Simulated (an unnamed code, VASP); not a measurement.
# Cross-check of ZrSe2 between VASP and the unnamed code

Aim: how closely do two programs agree when they are given the same cell, functional and k mesh? The cell comes out of the VASP series on this material, whose earlier steps may have relaxed, scaled or displaced it; both programs get it as it stands.

Main program and level: unnamed code; plane waves, with VASP 6.6.1 beside it; band structure at HSE06.

## (1) The starting structure

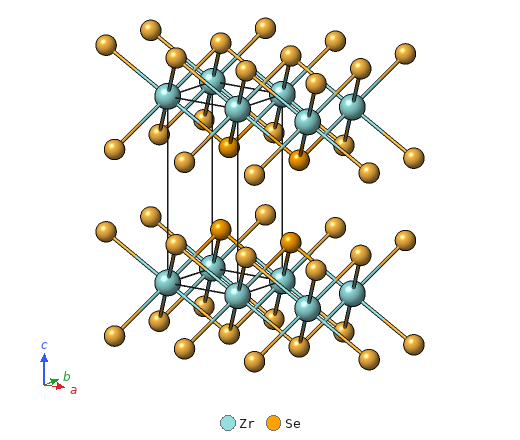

The cell as given, slightly off an axis (zirconium light teal, selenium orange). 2×1×1 cells are drawn. Some periodic images of atoms are drawn too.

## (2) the unnamed code: band structure, HSE06

The unnamed code runs on its default PAW (the set named soft_2) files.

Levels along a path test the potential and the projectors away from the mesh points.

Input file input.yaml:

```yaml
crystal:
  lattice:
    - [3.798, 0.0, 0.0]
    - [-1.899, 3.289164, 0.0]
    - [0.0, 0.0, 6.192]
  atoms:
    - { symbol: Zr, position: [0.0, 0.0, 0.0] }
    - { symbol: Se, position: [0.333333, 0.666667, 0.2546983659] }
    - { symbol: Se, position: [0.666667, 0.333333, 0.7453016341] }
hamiltonian:
  xc: { exchange: pbe, correlation: pbe, exx: { coeff: 0.25, omega: 0.2 } }
  pseudopotentials: { kind: paw }
kpoints:
  mp_grid: { grid: [4, 4, 4] }
  band_path:
    path:
      - [0.0, 0.0, 0.0]
      - [0.42857, 0.0, 0.0]
      - [0.40476, 0.19048, 0.0]
      - [0.19048, 0.19048, 0.0]
      - [0.0, 0.0, 0.07143]
      - [0.0, 0.0, 0.5]
      - [0.42857, 0.0, 0.5]
      - [0.5, 0.0, 0.5]
      - [0.38095, 0.2381, 0.5]
      - [0.19048, 0.19048, 0.5]
      - [0.5, 0.0, 0.35714]
      - [0.33333, 0.33333, 0.0]
      - [0.33333, 0.33333, 0.5]
    npoints: 1
scf:
  occupations: { method: gaussian, width: 0.02 }
  n_extra_bands: 7
output:
  forces: true
  stress: true
  eigenvalues: true
```

Command:

```bash
> dft run input.yaml --threads 4 --pin off --max-ram 9216MiB --backend cpu --events-out ev --progress --plain --runs-dir out
```

Numbers of over 12 decimals in the logs are rounded to 6 here.

Output:

```text
Warning: the atoms were moved onto the symmetric positions of the space group found under crystal.symmetry.tolerance 1.0e-5 (fractional; no operation is sought that the atoms, as they stand in a round, miss by more than twice it, and no atom is moved by as much as it), and the run uses the moved positions. Before a round's move an operation carried an atom to 3.80e-6 Å from where it should land, the largest such dist [...]
Warning: output.stress: scf.convergence.dr2_threshold = 1e-7 eV (the SCF's general default) is looser than the 3e-10 eV advised for a printed stress (1e-10 eV for each atom of the cell: 3). What an SCF threshold leaves in a stress goes as its square root, and in the free energy as the threshold itself, and one threshold admits the most on a small cell: [figures from the program's tests cut] Set scf.convergence.dr2_threshold to 3e-10 eV or tighter. The threshold is an SCF's pass mark: one that does not reach it within its budget of iterations ends unconverged, or closes short of it on a stop that the run arms, and scf.convergence.dr2_threshold's page says what that costs each kind of run
Warning: output.stress: scf.exx.energy_threshold = 1e-6 eV is looser than the 3e-8 eV advised for a stress under a hybrid functional (1e-8 eV for each atom of the cell: 3). Every SCF of the exchange loop can meet its threshold on dr2 while the loop round them stops early: no threshold on dr2 bounds what that leaves in the stress. Set scf.exx.energy_threshold to 3e-8 eV or tighter. The threshold is the loop's pass mark: a loop that does not reach it within its budget of cycles ends unconverged, and scf.exx.energy_threshold's page has the law
scf.n_extra_bands = 7 over 22 filled bands (N_el = 44.0): the run solves 29 bands
Engine: dft, x86_64-unknown-linux-gnu
Pseudopotentials: kind: paw
Pseudopotential: Zr, paw, valence charge 12, recommended cutoff 420 eV (normal), Zr.paw
Pseudopotential: Se, paw, valence charge 16, recommended cutoff 420 eV (normal), Se.paw
Functional definition: unnamed
  parameter a_1 = 0.25
  parameter omega_1 = 0.2/angstrom
  exchange = pbe_x + (-a_1)*pbe_x_sr(omega_1) + a_1*exact_x_sr(omega_1)
  correlation = pbe_c
Crystal: 3 atoms, lattice volume = 77.352 Å³
Basis set: ecut = 420 eV, 1521 PW (Γ), exchange–correlation on 54×54×90 points (8 copies of the dense FFT grid, shifted against one another)
Bands: 29, of which v1, the nominal top of the filled ones, is band 22 counted from 1 (21 counted from 0)
Symmetry: 12 space group operations
Space group: P-3m1 (ITA 164), of the structure as read, at distance tolerance 4.3e-5 Å
k-points: 13 of 64
Non-local potential: Zr, projectors of the file, l = 0: 3, l = 1: 2, l = 2: 2, l = 3: 2
Non-local potential: Se, projectors of the file, l = 0: 2, l = 1: 2, l = 2: 3, l = 3: 1
PAW form: soft (Blöchl's): semilocal exchange-correlation on the pseudo side does not see the compensation charge
PAW frozen core: Zr, regenerated for the run's functional, and the local potential with it (the file was generated under x = pbe(κ = 0.804, μ = 0.219515), c = pbe(β = 0.066725))
PAW frozen core: Se, regenerated for the run's functional, and the local potential with it (the file was generated under x = pbe(κ = 0.804, μ = 0.219515), c = pbe(β = 0.066725))
PAW one-centre angular grid: Zr, 590 points (default); XC on 64 Gauss nodes
PAW one-centre angular grid: Se, 590 points (default); XC on 64 Gauss nodes
Initial density: superposition of atomic densities (neutral atoms: chi_scale 0, normalization atom), corrected by the library's trained network
Initial wavefunctions: pseudopotential atomic-orbital guess
Functional: x = pbe(κ = 0.804, μ = 0.219515), c = pbe(β = 0.066725), warm-up for x = pbe(κ = 0.804, μ = 0.219515) + 0.25 (exact − pbe) at short range (hse, ω = 0.2 Å⁻¹), c = pbe(β = 0.066725)
SCF iter   1: F=—  HF=-15125.945350 eV  |F-HF|=—  |Δ(HF+E_count)|=         —  Δρ=2.80e-3  dr2=1.26e-2  ethr=1.77e-3  ⟨swp⟩=7.4  Hψ=1453  notcnv=0
preconditioner: auto → none  [insulator: Δε(μ)=0.312 eV  Ē_g=8.946 eV  σ=0.020 eV  W_gap=1.00  n_scr=22 (ndim 8)  ℏωp=16.9 eV  f_vac=0.059  D(μ)=0.00/eV (n_scr^D=0)]
SCF iter   2: F=—  HF=-15125.946516 eV  |F-HF|=—  |Δ(HF+E_count)|=   1.17e-3  Δρ=2.55e-3  dr2=1.76e-2  ethr=2.87e-5  ⟨swp⟩=4.2  Hψ=1050  notcnv=0
iter 3 solved again at ethr=2.74e-6 eV; its pass at ethr=2.87e-5 eV (dr2=1.21e-3 eV) is discarded
SCF iter   3: F=—  HF=-15125.943605 eV  |F-HF|=—  |Δ(HF+E_count)|=   2.91e-3  Δρ=6.87e-4  dr2=1.22e-3  ethr=2.74e-6  ⟨swp⟩=2.2  Hψ=1588  notcnv=0
SCF iter   4: F=—  HF=-15125.943467 eV  |F-HF|=—  |Δ(HF+E_count)|=   1.38e-4  Δρ=2.56e-4  dr2=5.10e-5  ethr=2.74e-6  ⟨swp⟩=3.0  Hψ=734  notcnv=0
SCF iter   5: F=-15125.943500 eV  HF=-15125.943499 eV  |F-HF|=1.09e-6  |Δ(HF+E_count)|=   3.23e-5  Δρ=6.49e-5  dr2=1.67e-6  ethr=1.16e-7  ⟨swp⟩=3.2  Hψ=754  notcnv=0
SCF 1 stopped early in 5 iterations: F = -15125.943500 eV  dr2 = 1.67e-6
  greatest PAW one-centre occupation: 1.000 electrons in one spin orbital (limit 2), on the Se atom at site 2 (counted from 0), in its partial waves of l = 2
Initial density: handed on by an earlier stage of this run
Initial wavefunctions: those handed on with the density
[...]
SCF iter   3: F=—  HF=-15131.558085 eV  |F-HF|=—  |Δ(HF+E_count)|=   5.72e-2  Δρ=2.09e-3  dr2=4.48e-3  ethr=3.79e-8  ⟨swp⟩=6.0  Hψ=1788  notcnv=0
SCF iter   4: F=—  HF=-15131.570809 eV  |F-HF|=—  |Δ(HF+E_count)|=   1.27e-2  Δρ=1.35e-3  dr2=1.38e-3  ethr=3.79e-8  ⟨swp⟩=5.0  Hψ=1445  notcnv=0
[...]
SCF iter   6: F=—  HF=-15131.570683 eV  |F-HF|=—  |Δ(HF+E_count)|=   2.21e-4  Δρ=1.47e-4  dr2=1.81e-5  ethr=3.79e-8  ⟨swp⟩=4.8  Hψ=942  notcnv=0
SCF iter   7: F=-15131.570680 eV  HF=-15131.570680 eV  |F-HF|=9.11e-8  |Δ(HF+E_count)|=   3.23e-6  Δρ=1.91e-5  dr2=3.00e-6  ethr=3.48e-8  ⟨swp⟩=3.0  Hψ=710  notcnv=0
SCF 2 stopped early in 7 iterations: F = -15131.570680 eV  dr2 = 3.00e-6
  Residual-converged pass: ⟨swp⟩=4.0  Hψ=1021  notcnv=0  max |occ|·‖R‖ = 6.3e-6 eV (tolerance 6.7e-6 eV)  dr2=3.01e-6  dr2_onsite=2.18e-8  max |Δocc| = 2.6e-246
hybrid outer 1: dexx = +1.592e-2 eV, tail = 1.21e-4 eV
Exchange kernel: α = 0.2500, screened, ω = 0.2000 Å⁻¹, Wigner–Seitz truncation, v(0) = 1108.9122 eV·Å³, q-mesh 4×4×4, nearest image of the exchange supercell L = 15.19 Å, pair-density grid 18×18×27, without the augmentation charges, whose exchange is taken in its separable form by FFT convolution over the k-point mesh (sized by the pseudopotential files, 24×24×45 at the most), smooth part of the exact exchange by density-matrix convolution
Frozen-core exchange: fock
SCF iter   1: F=—  HF=-15131.571004 eV  |F-HF|=—  |Δ(HF+E_count)|=         —  Δρ=5.11e-5  dr2=1.09e-6  ethr=1.37e-6  ⟨swp⟩=3.5  Hψ=782  notcnv=0
preconditioner: auto → none  [insulator: Δε(μ)=0.941 eV  Ē_g=10.307 eV  σ=0.020 eV  W_gap=1.00  n_scr=22 (ndim 8)  ℏωp=16.9 eV  f_vac=0.061  D(μ)=0.00/eV (n_scr^D=0)]
SCF iter   2: F=—  HF=-15131.571006 eV  |F-HF|=—  |Δ(HF+E_count)|=   1.40e-6  Δρ=2.66e-5  dr2=4.81e-7  ethr=2.18e-9  ⟨swp⟩=4.0  Hψ=1129  notcnv=0
SCF iter   3: F=—  HF=-15131.571005 eV  |F-HF|=—  |Δ(HF+E_count)|=   8.77e-8  Δρ=1.11e-5  dr2=1.65e-7  ethr=8.00e-10  ⟨swp⟩=3.0  Hψ=685  notcnv=0
SCF iter   4: F=—  HF=-15131.571006 eV  |F-HF|=—  |Δ(HF+E_count)|=   7.26e-7  Δρ=6.62e-6  dr2=3.80e-8  ethr=8.44e-11  ⟨swp⟩=4.1  Hψ=1249  notcnv=0
SCF iter   5: F=—  HF=-15131.571006 eV  |F-HF|=—  |Δ(HF+E_count)|=   9.44e-9  Δρ=1.10e-6  dr2=2.39e-9  ethr=6.99e-11  ⟨swp⟩=3.0  Hψ=714  notcnv=0
SCF iter   6: F=-15131.571006 eV  HF=-15131.571006 eV  |F-HF|=2.95e-10  |Δ(HF+E_count)|=   1.17e-8  Δρ=8.64e-7  dr2=5.03e-10  ethr=1.33e-12  ⟨swp⟩=4.2  Hψ=1070  notcnv=0
SCF 3 converged in 6 iterations: F = -15131.571006 eV  dr2 = 5.03e-10
  Residual-converged pass: ⟨swp⟩=2.5  Hψ=669  notcnv=0  max |occ|·‖R‖ = 4.8e-7 eV (tolerance 4.9e-7 eV)  dr2=5.03e-10  dr2_onsite=1.64e-10  max |Δocc| = 6.0e-249
hybrid outer 2: dexx = +1.004e-6 eV, tail = 3.07e-8 eV, Δε = 1.31e-3 eV (about 4.22e-5 eV left of the loop's levels), ΔF = 1.53e-2 eV/Å (tail 2.29e-3)
Exchange kernel: α = 0.2500, screened, ω = 0.2000 Å⁻¹, Wigner–Seitz truncation, v(0) = 1108.9122 eV·Å³, q-mesh 4×4×4, nearest image of the exchange supercell L = 15.19 Å, pair-density grid 18×18×27, without the augmentation charges, whose exchange is taken in its separable form by FFT convolution over the k-point mesh (sized by the pseudopotential files, 24×24×45 at the most), smooth part of the exact exchange by density-matrix convolution
Frozen-core exchange: fock
SCF iter   1: F=—  HF=-15131.571006 eV  |F-HF|=—  |Δ(HF+E_count)|=         —  Δρ=1.94e-6  dr2=1.92e-9  ethr=3.49e-10  ⟨swp⟩=5.7  Hψ=905  notcnv=0
SCF iter   2: F=-15131.571006 eV  HF=-15131.571006 eV  |F-HF|=7.28e-11  |Δ(HF+E_count)|=  1.56e-10  Δρ=4.66e-7  dr2=1.69e-10  ethr=3.07e-12  ⟨swp⟩=4.0  Hψ=1046  notcnv=0
SCF 4 converged in 2 iterations: F = -15131.571006 eV  dr2 = 1.69e-10
  Residual-converged pass: ⟨swp⟩=3.0  Hψ=705  notcnv=0  max |occ|·‖R‖ = 4.8e-7 eV (tolerance 4.9e-7 eV)  dr2=1.70e-10  dr2_onsite=5.44e-11  max |Δocc| = 3.9e-251
hybrid outer 3: dexx = +4.802e-10 eV, tail = 4.57e-10 eV, Δε = 4.12e-5 eV (about 8.48e-6 eV left of the loop's levels), ΔF = 6.50e-5 eV/Å (tail 2.33e-4)
NSCF: frozen V_eff on 13 k-points
hybrid SCF converged: 3 outer / 15 inner (+5 warm-up), last move |dexx| = 4.80e-10 eV, tail = 4.57e-10 eV
Stability not checked: this state was not tested for a lower state beside it, because the functional holds exact exchange (a hybrid, or Hartree-Fock), whose exchange loop this test does not read (fock_operator; see scf.lower_state_search)
Free energy (F): -15131.571006 eV
Frozen-core exchange: fock
Harris-Foulkes:  -15131.571006 eV  (|F-HF|=7.28e-11)
Internal energy: -15131.571006 eV  (E = F + TS)
E sigma→0 (E₀):  -15131.571006 eV
Fermi energy:    8.800350 eV
--- Per-component energies (eV) ---
  E_band       = -1018.060670
  E_kinetic    = 567.475902
  E_local      = -5837.346899  (includes V_loc(G=0)·N_el)
  E_nonlocal   = -1116.976522
  E_hartree    = 2757.459321
  E_xc         = -297.498184
  E_vxc        = -309.871760  (∫ρ·V_xc dr)
  E_exx        = -168.681773  (= α·E_x^exact, valence–valence)
  E_paw        = -6681.218704  (= ΣΔE_a)
  E_vpaw       = 501.104472  (= ΣTr[D̂ρ^β])
  E_aug_tail   = -0.001170  (compensation charges beyond the density's cutoff)
  E_ewald      = -4352.246563
  E_core_change = -2.536416  (= ΣΔE_core)
  E_smearing   = -0.000000  (= −TS)
  E_closure    = 0.000000  (closes the sum)
  Σ components = -15131.571006   (vs F -15131.571006, Δ=-1.82e-12)
--- Forces (eV/Å), atoms counted from 1 ---
  atom   1  Zr     0.00000000    -0.00000000     0.00000000
  atom   2  Se    -0.00000000    -0.00000000    -0.28968709
  atom   3  Se     0.00000000     0.00000000     0.28968709
  max |Σ_I F_I| component: 5.24e-31 eV/Å
--- Stress (GPa, compression-positive) ---
       -0.119589       0.000000      -0.000000
       -0.000000      -0.119589       0.000000
       -0.000000       0.000000      -0.323636
  P = ⅓ Tr σ = -0.1876 GPa (-1.876 kbar)
--- Band table (eV; the first three rows and the last of 13) ---
  k-point 0: bands = [... 18 lower, 5.3358, 8.2508, 8.2508, 8.3302, 10.1072, 10.1072, 10.6060, 13.3171, ... 3 higher]
  k-point 1: bands = [... 18 lower, 5.3647, 7.2261, 8.1512, 8.1512, 10.0920, 10.0920, 10.9082, 13.5374, ... 3 higher]
  k-point 2: bands = [... 18 lower, 5.3949, 6.0093, 8.0543, 8.0543, 10.0761, 10.0761, 11.0300, 13.7734, ... 3 higher]
  k-point 12: bands = [... 18 lower, 5.4118, 5.5707, 6.0610, 6.5466, 10.6607, 10.8918, 11.9244, 13.2394, ... 3 higher]
```

The job ended after 47 s (4 threads of Intel Xeon at 2.60GHz (Ice Lake), shared host; peak memory 1.3 GiB; 2.8 min of CPU time).

(Continued in part 2 of 2.)

[Lines on the potential files, build, host, timing and source positions are cut from VASP's logs without a mark.]

[Logs are printed without paths, hosts, clocks, repeated set-up lines and the standing remarks that a program may print on its own settings, such as how far it seeks lower states.]

[Hosts, paths, dates, database ids (printed as entryN), source tags and the programs' standing remarks are cut or masked in the printed files.]
